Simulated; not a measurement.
# TiO2: substituted relatives, part 3 of 4

The structure type of TiO2 is kept and its elements are changed: Ti → Mn. Wanted are volume, gap and formation energy of each.

DFT r2SCAN+U, scalar-relativistic, plane waves, PAW.

## Step 7: A loose first relaxation (MnO2)

The input, input.yaml:

```yaml
crystal:
  lattice:
    - [5.8517108073, -1.7961301912, 0.0011928797]
    - [5.8517108073, 1.7961301912, 0.0011928797]
    - [-1.8325043588, 0.0, 5.9869054645]
  atoms:
    - { symbol: Mn, position: [0.8050747106, 0.8050747106, 0.7168550108], spin: 2.88 }
    - { symbol: Mn, position: [0.1008921208, 0.1008921208, 0.7080743034], spin: 3.05 }
    - { symbol: Mn, position: [0.1949252894, 0.1949252894, 0.2831449892], spin: 2.88 }
    - { symbol: Mn, position: [0.8991078792, 0.8991078792, 0.2919256966], spin: 3.05 }
    - { symbol: O, position: [0.0588321481, 0.0588321481, 0.3733996676], spin: -0.13 }
    - { symbol: O, position: [0.639679087, 0.639679087, 0.7065515619], spin: -0.16 }
    - { symbol: O, position: [0.1323972534, 0.1323972534, 0.0036720056] }
    - { symbol: O, position: [0.9411678519, 0.9411678519, 0.6266003324], spin: -0.13 }
    - { symbol: O, position: [0.7369740652, 0.7369740652, 0.3476085161], spin: -0.21 }
    - { symbol: O, position: [0.8676027466, 0.8676027466, 0.9963279944] }
    - { symbol: O, position: [0.2630259348, 0.2630259348, 0.6523914839], spin: -0.21 }
    - { symbol: O, position: [0.360320913, 0.360320913, 0.2934484381], spin: -0.16 }
basis:
  ecutwfc: 500
kpoints:
  mp_grid: { grid: [6, 6, 4] }
hamiltonian:
  xc: r2scan
  hubbard: { sites: [{ species: Mn, l: d, u_eff: 3.9 }] }
scf:
  occupations: { method: gaussian, width: 0.1 }
output:
  forces: true
  stress: true
  eigenvalues: true
  populations: true
magnetization:
  spin_polarized: true
relax:
  adjacent_minimum: "off"
  f_tol: 0.05
  max_steps: 60
  cell: { stress_tol: 0.5 }
```

Run with:

```console
$ dft run input.yaml --threads 2 --pin off --max-ram 5120MiB --backend cpu --events-out ev --progress --plain --runs-dir out
```

The program printed:

```text
Warning: RAYON_NUM_THREADS=2 ignored (pool sized by the plan → 2); use --threads N
Mn: projections on atomic orbitals take those of the free atom [Ne] 3s2 3p6 3d5 4s2, of charge +0.00 (hamiltonian.pseudopotentials.projection_atoms); the dataset's partial waves leave at most 9.0e-7 of an orbital's norm unspanned inside its sphere
O: projections on atomic orbitals take those of the free atom [He] 2s2 2p4, of charge +0.00 (hamiltonian.pseudopotentials.projection_atoms); the dataset's partial waves leave at most 1.9e-8 of an orbital's norm unspanned inside its sphere
[... 2 set-up lines as earlier in the session ...]
Pseudopotential: Mn, paw, valence charge 15, recommended cutoff 500 eV (meta_gga), Mn.paw
[... 7 set-up lines as earlier in the session ...]
Crystal: 12 atoms, lattice volume = 125.858 Å³
Basis set: ecut = 500 eV, 3209 PW (Γ), exchange–correlation on 180×180×192 points (64 copies of the dense FFT grid, shifted against one another)
Bands: 73, of which v1, the nominal top of the filled ones, is band 54 counted from 1 (53 counted from 0)
[... 1 set-up line as earlier in the session ...]
Space group: C2/m (ITA 12), of the structure as read, at distance tolerance 5.0e-5 Å
Magnetic group: BNS 12.58 (UNI 65), of the structure as read, at distance tolerance 5.0e-5 Å
k-points: 47 of 144
Non-local potential: Mn, projectors of the file, l = 0: 3, l = 1: 2, l = 2: 3, l = 3: 1
[... 2 set-up lines as earlier in the session ...]
PAW frozen core: Mn, regenerated for the run's functional (the file was generated under x = pbe(κ = 0.804, μ = 0.2195149727645171), c = pbe(β = 0.06672455060314922))
[... 1 set-up line as earlier in the session ...]
PAW one-centre angular grid: Mn, 590 points (default); XC on 160 Gauss nodes
[... 1 set-up line as earlier in the session ...]
Initial density: superposition of atomic densities (chi_scale 0.1, normalization cell, long waves kept (reshape's long-wave potential 0.12 eV rms))
Starting moments: Σ|m| = 12.86 μB on 10 of 12 sites
[... 2 set-up lines as earlier in the session ...]
SCF iter   1: F=—  HF=-20154.381892 eV  |F-HF|=—  |Δ(HF+E_count)|=         —  Δρ=1.40e-1 (↑1.40e-1 ↓3.18e-2)  dr2=3.14e1  dr2_τ=1.74e-1  dr2_m=4.89e0  M=12.000 μB ∫|m|=15.011 μB  β_m=1.00  ethr=3.10e-3  ⟨swp⟩=6.5  Hψ=25179  notcnv=0  defer=23
preconditioner: auto → Kerker (q_TF=auto, 2.660 Å⁻¹)  [metal: Δε(μ)=0.011 eV  Ē_g=12.114 eV  σ=0.100 eV  W_gap=0.06  n_scr=40 (ndim 8)  ℏωp=28.9 eV  f_vac=0.066  D(μ)=6.77/eV (n_scr^D=60)]
spin=Collinear: Kerker preconditioning applied to the charge; magnetization (m = ρ↑ − ρ↓) channel mixes plain (no charge-response kernel on spin).
SCF iter   2: F=—  HF=-20151.444189 eV  |F-HF|=—  |Δ(HF+E_count)|=    2.94e0  Δρ=3.33e-2 (↑3.33e-2 ↓2.79e-2)  dr2=3.09e0  dr2_τ=1.59e-1  dr2_m=2.64e-1  M=12.000 μB ∫|m|=15.271 μB  β_m=1.00  ethr=3.10e-3  ⟨swp⟩=3.0  Hψ=14885  notcnv=0  defer=683  κ⁻¹=1.0e0(r=1)
SCF iter   3: F=—  HF=-20152.575875 eV  |F-HF|=—  |Δ(HF+E_count)|=    1.13e0  Δρ=2.12e-2 (↑2.12e-2 ↓1.92e-2)  dr2=1.76e0  dr2_τ=1.85e-2  dr2_m=2.42e-2  M=12.000 μB ∫|m|=15.413 μB  β_m=1.00  ethr=2.86e-3  ⟨swp⟩=2.5  Hψ=8174  notcnv=0  defer=695  κ⁻¹=8.3e-3(r=2)
SCF iter   4: F=—  HF=-20153.599830 eV  |F-HF|=—  |Δ(HF+E_count)|=    1.02e0  Δρ=1.25e-2 (↑1.25e-2 ↓8.77e-3)  dr2=7.37e-1  dr2_τ=1.24e-2  dr2_m=1.50e-2  M=12.000 μB ∫|m|=15.548 μB  β_m=1.00  ethr=1.63e-3  ⟨swp⟩=2.6  Hψ=11461  notcnv=0  defer=686
Mixer restart at iter 4: flushing history
spin-set hold released at iteration 4 (site moments contracting): the magnetisation degrees of freedom join the quasi-Newton model from the next iteration; the mixer history was flushed
SCF iter   5: F=—  HF=-20154.034529 eV  |F-HF|=—  |Δ(HF+E_count)|=   4.35e-1  Δρ=9.52e-3 (↑9.52e-3 ↓7.44e-3)  dr2=3.84e-1  dr2_τ=3.94e-3  dr2_m=7.18e-3  M=12.000 μB ∫|m|=15.479 μB  β_m=1.00  ethr=6.82e-4  ⟨swp⟩=2.0  Hψ=8819  notcnv=0  defer=683  κ⁻¹=1.0e0(r=1)
SCF iter   6: F=—  HF=-20154.356008 eV  |F-HF|=—  |Δ(HF+E_count)|=   3.21e-1  Δρ=7.80e-3 (↑7.80e-3 ↓6.40e-3)  dr2=2.77e-1  dr2_τ=2.06e-3  dr2_m=2.41e-3  M=12.000 μB ∫|m|=15.406 μB  β_m=1.00  ethr=3.56e-4  ⟨swp⟩=2.1  Hψ=7652  notcnv=0  defer=685  κ⁻¹=6.8e-2(r=2)
SCF iter   7: F=—  HF=-20154.701344 eV  |F-HF|=—  |Δ(HF+E_count)|=         —  Δρ=3.26e-3 (↑3.08e-3 ↓3.26e-3)  dr2=6.53e-2  dr2_τ=6.53e-4  dr2_m=1.46e-3  M=12.000 μB ∫|m|=15.178 μB  β_m=1.00  ethr=2.57e-4  ⟨swp⟩=2.6  Hψ=12878  notcnv=0  defer=686
Mixer restart at iter 7: flushing history
SCF iter   8: F=—  HF=-20154.714121 eV  |F-HF|=—  |Δ(HF+E_count)|=   1.28e-2  Δρ=2.73e-3 (↑2.73e-3 ↓2.40e-3)  dr2=5.10e-2  dr2_τ=2.83e-4  dr2_m=5.01e-4  M=12.000 μB ∫|m|=15.126 μB  β_m=1.00  ethr=6.05e-5  ⟨swp⟩=1.2  Hψ=7686  notcnv=0  defer=668  κ⁻¹=1.0e0(r=1)
SCF iter   9: F=—  HF=-20154.734326 eV  |F-HF|=—  |Δ(HF+E_count)|=   2.02e-2  Δρ=2.14e-3 (↑2.14e-3 ↓1.12e-3)  dr2=1.92e-2  dr2_τ=1.62e-4  dr2_m=1.34e-3  M=12.000 μB ∫|m|=14.927 μB  β_m=1.00  ethr=4.72e-5  ⟨swp⟩=2.0  Hψ=8090  notcnv=0  defer=668  κ⁻¹=6.3e-2(r=2)
SCF iter  10: F=—  HF=-20154.742573 eV  |F-HF|=—  |Δ(HF+E_count)|=   8.25e-3  Δρ=9.62e-4 (↑9.62e-4 ↓7.79e-4)  dr2=6.28e-3  dr2_τ=4.65e-5  dr2_m=2.13e-4  M=12.000 μB ∫|m|=14.761 μB  β_m=1.00  ethr=1.77e-5  ⟨swp⟩=2.0  Hψ=10436  notcnv=0  defer=668  κ⁻¹=4.2e-2(r=3)
SCF iter  11: F=—  HF=-20154.745048 eV  |F-HF|=—  |Δ(HF+E_count)|=   2.48e-3  Δρ=6.90e-4 (↑6.58e-4 ↓6.90e-4)  dr2=3.02e-3  dr2_τ=2.10e-5  dr2_m=5.39e-5  M=12.000 μB ∫|m|=14.678 μB  β_m=1.00  ethr=5.82e-6  ⟨swp⟩=1.5  Hψ=7493  notcnv=0  defer=668  κ⁻¹=1.4e-2(r=4)
SCF iter  12: F=—  HF=-20154.746574 eV  |F-HF|=—  |Δ(HF+E_count)|=   1.53e-3  Δρ=4.59e-4 (↑4.59e-4 ↓4.06e-4)  dr2=9.58e-4  dr2_τ=1.06e-5  dr2_m=7.01e-6  M=12.000 μB ∫|m|=14.600 μB  β_m=1.00  ethr=2.79e-6  ⟨swp⟩=2.5  Hψ=10048  notcnv=0  defer=668  κ⁻¹=2.4e-3(r=5)
SCF iter  13: F=—  HF=-20154.747112 eV  |F-HF|=—  |Δ(HF+E_count)|=   5.38e-4  Δρ=2.38e-4 (↑2.38e-4 ↓2.15e-4)  dr2=4.09e-4  dr2_τ=2.94e-6  dr2_m=2.64e-6  M=12.000 μB ∫|m|=14.576 μB  β_m=1.00  ethr=8.87e-7  ⟨swp⟩=2.4  Hψ=10704  notcnv=0  defer=668  κ⁻¹=1.3e-3(r=6)
SCF iter  14: F=—  HF=-20154.747289 eV  |F-HF|=—  |Δ(HF+E_count)|=   1.77e-4  Δρ=2.07e-4 (↑2.07e-4 ↓1.50e-4)  dr2=2.10e-4  dr2_τ=1.25e-6  dr2_m=2.71e-6  M=12.000 μB ∫|m|=14.561 μB  β_m=1.00  ethr=3.79e-7  ⟨swp⟩=2.4  Hψ=9962  notcnv=0  defer=668  κ⁻¹=2.8e-4(r=7)
SCF iter  15: F=—  HF=-20154.747257 eV  |F-HF|=—  |Δ(HF+E_count)|=   3.20e-5  Δρ=9.60e-5 (↑8.16e-5 ↓9.60e-5)  dr2=4.16e-5  dr2_τ=5.10e-7  dr2_m=4.24e-7  M=12.000 μB ∫|m|=14.555 μB  β_m=1.00  ethr=1.95e-7  ⟨swp⟩=2.2  Hψ=9022  notcnv=0  defer=668  κ⁻¹=1.6e-4(r=8)
SCF iter  16: F=—  HF=-20154.747260 eV  |F-HF|=—  |Δ(HF+E_count)|=   3.29e-6  Δρ=9.80e-5 (↑9.80e-5 ↓6.46e-5)  dr2=2.37e-5  dr2_τ=3.73e-7  dr2_m=4.83e-7  M=12.000 μB ∫|m|=14.552 μB  β_m=1.00  ethr=3.86e-8  ⟨swp⟩=2.1  Hψ=9872  notcnv=0  defer=679  κ⁻¹=8.4e-5(r=8)
SCF iter  17: F=—  HF=-20154.747276 eV  |F-HF|=—  |Δ(HF+E_count)|=   1.56e-5  Δρ=3.46e-5 (↑3.40e-5 ↓3.46e-5)  dr2=7.29e-6  dr2_τ=5.90e-8  dr2_m=4.07e-8  M=12.000 μB ∫|m|=14.551 μB  β_m=1.00  ethr=2.19e-8  ⟨swp⟩=2.0  Hψ=9714  notcnv=0  defer=679  κ⁻¹=3.7e-5(r=8)
SCF iter  18: F=—  HF=-20154.747277 eV  |F-HF|=—  |Δ(HF+E_count)|=   6.25e-7  Δρ=1.69e-5 (↑1.69e-5 ↓1.58e-5)  dr2=2.43e-6  dr2_τ=1.70e-8  dr2_m=1.01e-8  M=12.000 μB ∫|m|=14.551 μB  β_m=1.00  ethr=6.75e-9  ⟨swp⟩=1.7  Hψ=8950  notcnv=0  defer=679  κ⁻¹=1.1e-4(r=8)
SCF iter  19: F=—  HF=-20154.747277 eV  |F-HF|=—  |Δ(HF+E_count)|=   2.20e-7  Δρ=1.04e-5 (↑1.04e-5 ↓1.02e-5)  dr2=5.19e-7  dr2_τ=6.64e-9  dr2_m=9.25e-9  M=12.000 μB ∫|m|=14.551 μB  β_m=1.00  ethr=2.25e-9  ⟨swp⟩=2.0  Hψ=8904  notcnv=0  defer=679  κ⁻¹=4.6e-5(r=8)
SCF iter  20: F=—  HF=-20154.747277 eV  |F-HF|=—  |Δ(HF+E_count)|=   2.68e-7  Δρ=8.18e-6 (↑8.18e-6 ↓8.08e-6)  dr2=2.36e-7  dr2_τ=2.96e-9  dr2_m=2.52e-9  M=12.000 μB ∫|m|=14.551 μB  β_m=1.00  ethr=4.80e-10  ⟨swp⟩=2.0  Hψ=9294  notcnv=0  defer=679  κ⁻¹=8.2e-5(r=8)
SCF iter  21: F=-20154.747277 eV  HF=-20154.747277 eV  |F-HF|=1.87e-8  |Δ(HF+E_count)|=   2.17e-7  Δρ=3.49e-6 (↑3.12e-6 ↓3.49e-6)  dr2=4.41e-8  dr2_τ=7.06e-10  dr2_m=3.14e-9  M=12.000 μB ∫|m|=14.551 μB  ethr=9.26e-11  ⟨swp⟩=11.7  Hψ=34660  notcnv=0
SCF 1 converged in 21 iterations: F = -20154.747277 eV  dr2 = 4.41e-8
relax step   1: F+E_penalty+E_count = -20154.74727731 eV  Δ(F+E_penalty+E_count) = +0.000e0 eV  max|allowed force component| = 2.107e0 eV/Å  Δτ_max = 0.0000 Å  P = +13.557 GPa  Ω = 125.858 Å³  (21 SCF iters, dr2 threshold 1.00e-7 eV, accepted)
[... from here on, the SCF cycles and remarks between the steps are left out ...]
relax step   2: F+E_penalty+E_count = -20155.29634700 eV  Δ(F+E_penalty+E_count) = -5.491e-1 eV  max|allowed force component| = 1.243e0 eV/Å  Δτ_max = 0.0323 Å  P = +7.095 GPa  Ω = 129.415 Å³  energy of the carried Pulay correction = -3.385e-3 eV  (13 SCF iters, dr2 threshold 1.20e-6 eV, accepted)
relax step   3: F+E_penalty+E_count = -20155.73971353 eV  Δ(F+E_penalty+E_count) = -4.434e-1 eV  max|allowed force component| = 2.228e-1 eV/Å  Δτ_max = 0.0836 Å  P = +1.120 GPa  Ω = 134.098 Å³  energy of the carried Pulay correction = -7.702e-3 eV  (14 SCF iters, dr2 threshold 1.20e-6 eV, accepted)
relax step   4: F+E_penalty+E_count = -20155.77103160 eV  Δ(F+E_penalty+E_count) = -3.132e-2 eV  max|allowed force component| = 1.062e-1 eV/Å  Δτ_max = 0.0379 Å  P = -0.027 GPa  Ω = 135.554 Å³  energy of the carried Pulay correction = -9.012e-3 eV  (12 SCF iters, dr2 threshold 1.20e-6 eV, accepted)
relax step   5: F+E_penalty+E_count = -20155.78328243 eV  Δ(F+E_penalty+E_count) = -1.225e-2 eV  max|allowed force component| = 7.764e-2 eV/Å  Δτ_max = 0.0618 Å  P = -0.042 GPa  Ω = 135.500 Å³  energy of the carried Pulay correction = -8.963e-3 eV  (12 SCF iters, dr2 threshold 7.05e-7 eV, accepted)
relax step   6: F+E_penalty+E_count = -20155.78391556 eV  Δ(F+E_penalty+E_count) = -6.331e-4 eV  max|allowed force component| = 5.118e-2 eV/Å  Δτ_max = 0.0148 Å  P = -0.051 GPa  Ω = 135.332 Å³  energy of the carried Pulay correction = -8.813e-3 eV  (11 SCF iters, dr2 threshold 3.77e-7 eV, accepted)
relax step   7: F+E_penalty+E_count = -20155.78452850 eV  Δ(F+E_penalty+E_count) = -6.129e-4 eV  max|allowed force component| = 1.224e-2 eV/Å  Δτ_max = 0.0064 Å  P = +0.004 GPa  Ω = 135.386 Å³  energy of the carried Pulay correction = -8.862e-3 eV  (10 SCF iters, dr2 threshold 1.64e-7 eV, accepted)
relax step   8: F+E_penalty+E_count = -20155.79311013 eV  Δ(F+E_penalty+E_count) = -8.582e-3 eV  max|allowed force component| = 1.237e-2 eV/Å  Δτ_max = 0.0000 Å  P = +0.010 GPa  Ω = 135.386 Å³  stress off target by 4.68e-2 GPa  SCF on the basis re-selected at this cell (its energy is not comparable with the rows above)  (9 SCF iters)
basis re-selected at this cell: Δ(F+E_penalty+E_count) = -8.582e-3 eV, ΔP = +0.006 GPa vs the last step (what re-selecting the basis moved, of the pressure what is left beyond the Pulay correction that the steps carried, after the strain that the cell walked since its last selection, with what the two solves' SCF thresholds leave and, on support functions, any second-order correction that the steps lacked; it is no measure of the basis error at this ecutwfc). The dense FFT grid was sized anew with the basis: this SCF ran on 48×48×48 points, the steps before it on 45×45×48, so part of this shift can come from that change (see relax.cell in the input reference). This SCF's stress stands 4.68e-2 GPa from its target on what of the cell is left free (relax.cell.stress_tol is 5.00e-1 GPa) and its largest allowed force component is 1.24e-2 eV/Å (relax.f_tol is 5.00e-2 eV/Å): within both
SCF converged after 9 iterations
Stability not checked: this state was not tested for a lower state beside it, because the mixer in use, unlike msr1, does not test its closes by its own steps (another_mixer; see scf.mixing.algorithm and scf.lower_state_search)
Magnetization: 12.0000 μB (60.0000 up, 48.0000 down)
Absolute magnetization: 16.6816 μB (∫|ρ↑−ρ↓|, with the PAW one-centre terms)
Spin contamination: 1.5159 ħ² per cell (⟨S²⟩ above its minimum at these occupations)
Per-site moments (μB) at R_I (Å): [(2.958428898745879, 0.7348189644804287), (3.0495165618423727, 0.7629616062828924), (2.9584288987458787, 0.7348189644804282), (3.049516561842373, 0.7629616062828921), (-0.17756727916836484, 0.7812047605618391), (-0.24594845717739353, 0.7835344752598253), (-0.38420054020188055, 0.7348189644804282), (-0.17756727916836407, 0.7812047605618375), (-0.2407338612097442, 0.8054878803422565), (-0.3842005402018811, 0.7348189644804287), (-0.24073386120974424, 0.8054878803422566), (-0.24594845717739366, 0.7835344752598258)]
Free energy (F): -20155.793110 eV
Harris-Foulkes:  -20155.793110 eV  (|F-HF|=5.29e-9)
Internal energy: -20155.769635 eV  (E = F + TS)
E sigma→0 (E₀):  -20155.781372 eV
Entropy (-TS):   -0.023475 eV (-1.956 meV/atom)
Fermi energy:    7.173632 eV
--- Per-component energies (eV) ---
  E_band       = -1632.474065
  E_kinetic    = 2589.769153
  E_local      = -13678.367944  (includes V_loc(G=0)·N_el)
  E_nonlocal   = 1344.635691
  E_hartree    = 5516.999124
  E_xc         = -1018.969184
  E_vxc        = -1480.690022  (∫ρ·V_xc dr)
  E_hubbard    = 8.554032  (on-site DFT+U / exact-exchange correction)
  E_vhub       = -21.292795  (the Hubbard potential's part of the band-sum identity)
  E_paw        = -6504.128576  (= ΣΔE_a)
  E_vpaw       = -1518.453117  (= ΣTr[D̂ρ^β])
  E_aug_tail   = 0.008133  (compensation charges beyond the density's cutoff)
  E_vtau       = 97.921709  (kinetic-family band-sum trace: ∫τ·v_τ [+ j·A + Jᵃ·Aᵃ] dr)
  E_ewald      = -8412.882364
  E_core_change = -1.387700  (= ΣΔE_core)
  E_smearing   = -0.023475  (= −TS)
  E_closure    = -0.000000  (closes the sum)
  Σ components = -20155.793110   (vs F -20155.793110, Δ=0.00e0)
--- Forces (eV/Å), atoms counted from 1 ---
  atom   1  Mn    -0.00676681     0.00000000     0.00209426
  atom   2  Mn     0.00816729     0.00000000     0.01237110
  atom   3  Mn     0.00676681     0.00000000    -0.00209426
  atom   4  Mn    -0.00816729     0.00000000    -0.01237110
  atom   5  O     -0.00169868     0.00000000    -0.00155919
  atom   6  O     -0.00289827     0.00000000     0.00079046
  atom   7  O     -0.00102980     0.00000000    -0.00077758
  atom   8  O      0.00169868     0.00000000     0.00155919
  atom   9  O      0.00137965     0.00000000     0.00529507
  atom  10  O      0.00102980     0.00000000     0.00077758
  atom  11  O     -0.00137965     0.00000000    -0.00529507
  atom  12  O      0.00289827     0.00000000    -0.00079046
  max |Σ_I F_I| component: 8.67e-19 eV/Å
--- Stress (GPa, compression-positive) ---
        0.016177       0.000000      -0.013002
        0.000000       0.046797       0.000000
       -0.012975       0.000000      -0.031840
  P = ⅓ Tr σ = 0.0104 GPa (0.104 kbar)
--- Band table (eV; the first three rows and the last of 94) ---
  k-point 0 ↑: bands = ["-78.4122", "-78.4100", "-78.3708", "-78.3687", "-45.8630", "-45.8539", "-45.8531", "-45.8434", "-45.8432", "-45.8233", "-45.7777", "-45.7749", "-45.7664", "-45.7638", "-45.7429", "-45.7299", "-12.9716", "-12.0908", "-11.5410", "-11.1385", "-11.0816", "-11.0339", "-10.5959", "-10.4842", "-0.3568", "-0.1583", "-0.0989", "0.0991", "0.5858", "0.9019", "0.9949", "1.1499", "1.4011", "1.5613", "1.6315", "1.6801", "1.8526", "1.8723", "1.9731", "1.9993", "2.1618", "2.1639", "2.3316", "3.9415", "4.0255", "4.2715", "4.4390", "4.5927", "4.8673", "5.1364", "5.1558", "5.3608", "5.5321", "5.8620", "6.3583", "6.4539", "6.5282", "6.8072", "6.9691", "7.0305", "7.1787", "7.1968", "7.3479", "7.7802", "8.3233", "8.7072", "9.2281", "9.8924", "14.0835", "18.1746", "18.4825", "19.0070", "19.6266"]
[... 3 lines left out ...]
Occupation matrices written to <dir>
--- Relaxed structure (7 steps of the walk, 7 accepted, 1 SCFs on fresh bases) ---
  F+E_penalty+E_count = -20155.79311013 eV   max|allowed force component| = 1.237e-2 eV/Å   (the final SCF, on the basis selected at the relaxed cell)
  cell:  # Å, volume = 135.3861 Å³
    - [5.982770560662207, -1.9001599416212431, -0.05520705696068244]
    - [5.982770560662207, 1.9001599416212431, -0.05520705696068244]
    - [-1.9312466550214962, 3.2195719785358374e-18, 5.972405801337174]
  atoms:
    - { symbol: Mn, position: [0.801869465735575, 0.801869465735575, 0.7067795342925984] }
    - { symbol: Mn, position: [0.10660381219818695, 0.10660381219818696, 0.7023543490028376] }
    - { symbol: Mn, position: [0.19813053426442495, 0.19813053426442495, 0.29322046570740135] }
    - { symbol: Mn, position: [0.8933961878018131, 0.8933961878018131, 0.2976456509971621] }
    - { symbol: O, position: [0.06009102007524327, 0.060091020075243265, 0.3794059406683035] }
    - { symbol: O, position: [0.6458334580179255, 0.6458334580179255, 0.7219768819623138] }
    - { symbol: O, position: [0.11564597171850263, 0.11564597171850263, 0.002023877948801931] }
    - { symbol: O, position: [0.9399089799247565, 0.9399089799247565, 0.6205940593316964] }
    - { symbol: O, position: [0.7347919674801834, 0.7347919674801834, 0.3425796004909894] }
    - { symbol: O, position: [0.8843540282814976, 0.8843540282814976, 0.997976122051198] }
    - { symbol: O, position: [0.2652080325198165, 0.2652080325198165, 0.6574203995090104] }
    - { symbol: O, position: [0.35416654198207465, 0.35416654198207465, 0.27802311803768626] }
--- Löwdin populations: 12 sites ---
  site symbol       q [e]    m [muB]
     0     Mn     13.4435     3.5183
     1     Mn     13.4164     3.5453
     2     Mn     13.4435     3.5183
     3     Mn     13.4164     3.5453
     4      O      6.7622    -0.1805
     5      O      6.7555    -0.2619
     6      O      6.5995    -0.4524
     7      O      6.7622    -0.1805
     8      O      6.7901    -0.2478
     9      O      6.5995    -0.4524
    10      O      6.7901    -0.2478
    11      O      6.7555    -0.2619
  spilling = 0.004311 (of n_electrons = 108.000000)
```

It took 10 min on 2 threads of Oxide Virtual Turin-like (Zen 5), shared host; peak memory 1.9 GiB.

Step by step:

| step | energy from step 1 (eV/cell) | largest force component (eV/Å) | pressure (GPa) | volume (Å³) |
| --- | --- | --- | --- | --- |
| 1 | 0.0000 | 2.1070 | 13.56 | 125.86 |
| 2 | -0.5491 | 1.2426 | 7.09 | 129.41 |
| 3 | -0.9924 | 0.2228 | 1.12 | 134.10 |
| 4 | -1.0238 | 0.1062 | -0.03 | 135.55 |
| 5 | -1.0360 | 0.0776 | -0.04 | 135.50 |
| 6 | -1.0366 | 0.0512 | -0.05 | 135.33 |
| 7 | -1.0373 | 0.0122 | 0.00 | 135.39 |
| 8 | -1.0458 | 0.0124 | 0.01 | 135.39 |

Step 1 is the start. Step 8 repeats the geometry before it on a plane-wave basis chosen anew for that cell, so its energy need not be comparable with the rows above.

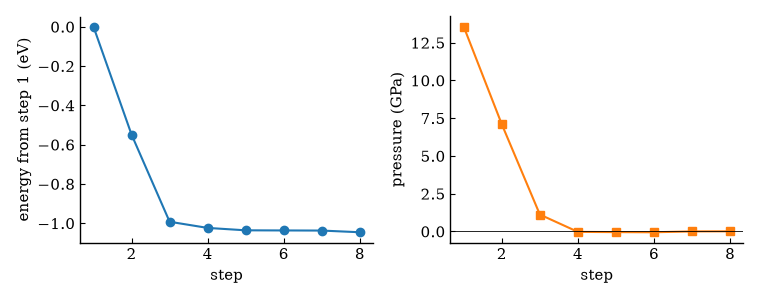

Energy and pressure along the relaxation.

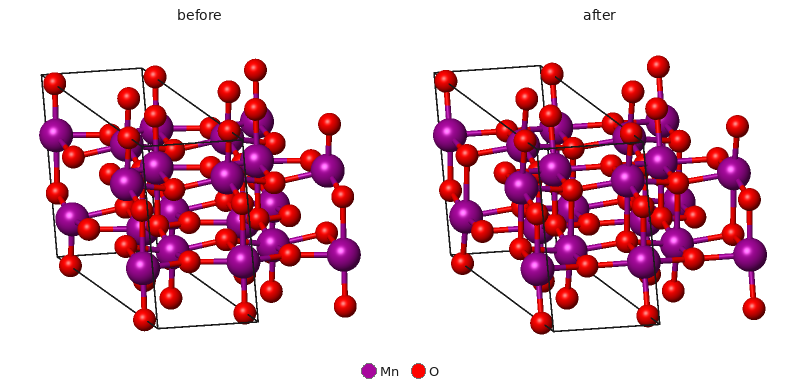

Before and after, at one scale.

Lengths and angles in the start's conventional setting:

|  | before | after | change |
| --- | --- | --- | --- |
| a (Å) | 11.703 | 11.966 | +2.2 % |
| b (Å) | 3.592 | 3.800 | +5.8 % |
| c (Å) | 6.261 | 6.277 | +0.3 % |
| β (°) | 107.01 | 108.45 | +1.3 % |
| volume (Å³/atom) | 10.49 | 11.28 | +7.6 % |
| shortest distance (Å) | 1.688 | 1.781 | +5.6 % |
| space group (0.01 Å) | C2/m | C2/m | same |

The run keeps the 4 symmetry operations of the start, so it could not have lowered the symmetry.

Per atom:

```csv
atom,moment in the atom's sphere (μB),Löwdin electrons
Mn1,2.96,13.44
Mn2,3.05,13.42
Mn3,2.96,13.44
Mn4,3.05,13.42
O5,-0.18,6.76
O6,-0.25,6.76
O7,-0.38,6.60
O8,-0.18,6.76
O9,-0.24,6.79
O10,-0.38,6.60
O11,-0.24,6.79
O12,-0.25,6.76
```

The Löwdin counts miss 0.46 of the 108 electrons, which the atomic orbitals do not span, so they are no charges.

(Continued in part 4 of 4.)
